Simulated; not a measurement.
## Single-point calculation, with input and output: SiN$_{2}$H$_{4}$O

The run: single-point calculation of SiN$_{2}$H$_{4}$O. Method and program: RKS r2SCAN-D4/def2-TZVPP.

The geometry comes from this level: PBE0-D4/def2-TZVP.

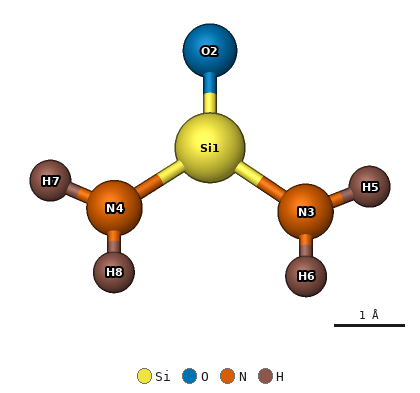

*The input geometry (ball-and-stick view, seen at a tilt; atoms are numbered from 1 in the order of the input).*

Summary:

| quantity | value |
| --- | --- |
| outcome | converged |
| total energy | −12971.5895 eV |
| mean-field energy | −12971.5542 eV |
| dispersion energy | −0.0353 eV |
| SCF solution under orbital rotations | stable |
| hardware | 8 threads of Intel Xeon, 31 GiB of memory available, shared host |
| wall time | 0.65 s (CPU time 3.4 s) |
| peak memory | 0.52 GiB |

The input:
```yaml
crystal:
  periodic: [false, false, false]
  atoms:
    - {symbol: Si, position_ang: [-0.712158, -0.356875, -0.022759]}
    - {symbol: O, position_ang: [-1.299971, -0.204683, -1.411453]}
    - {symbol: N, position_ang: [0.390060, -1.533928, 0.441223]}
    - {symbol: N, position_ang: [-1.060664, 0.625598, 1.292090]}
    - {symbol: H, position_ang: [0.716352, -2.216591, -0.220817]}
    - {symbol: H, position_ang: [0.780080, -1.644730, 1.360227]}
    - {symbol: H, position_ang: [-1.708041, 1.389389, 1.200881]}
    - {symbol: H, position_ang: [-0.671295, 0.534691, 2.213535]}
basis:
  gaussian: {orbitals: def2-TZVPP}
hamiltonian: {xc: r2scan, dispersion: d4}
```

Run as:
```bash
dft run in.yaml --threads 8 --pin off --events-out ev --progress --plain --max-ram 19148MiB
```

Log:
```
Functional definition: r2SCAN
  name "r2SCAN"
  cite "Furness, Kaplan, Ning, Perdew & Sun, J. Phys. Chem. Lett. 11, 8208 (2020) doi:10.1021/acs.jpclett.0c02405"
  cite "Furness, Kaplan, Ning, Perdew & Sun, J. Phys. Chem. Lett. 11, 9248 (2020) doi:10.1021/acs.jpclett.0c03077"
  parent r2scan
  parameter k0 = 0.174
  parameter k1 = 0.065
  parameter a1 = 4.9479
  exchange = r2scan_x(k0 = k0, k1 = k1, a1 = a1)
  correlation = r2scan_c
985 factors; their error is unknown
mean field evaluation 1: about -12951.8940 eV, gradient 1.1e2 eV
mean field evaluation 2: about -12892.8203 eV, gradient 1.9e2 eV
mean field evaluation 4: about -12971.3758 eV, gradient 9.7e0 eV
mean field evaluation 8: about -12971.5738 eV, gradient 2.0e-1 eV
mean field evaluation 16: about -12971.5542 eV, gradient 2.3e-4 eV
mean field -12971.55417771 eV, -476.6958235956 hartree, gradient 2.4e-5 eV, S^2 0.000000; 0 other end points of the search recorded, 0 dependent functions left out
reference -12971.55418816 eV, -476.6958239797 hartree; 20, 20 occupied and 171, 171 virtual orbitals, 985 factors
Total energy: -12971.58949970 eV, -476.6971216548 hartree
```
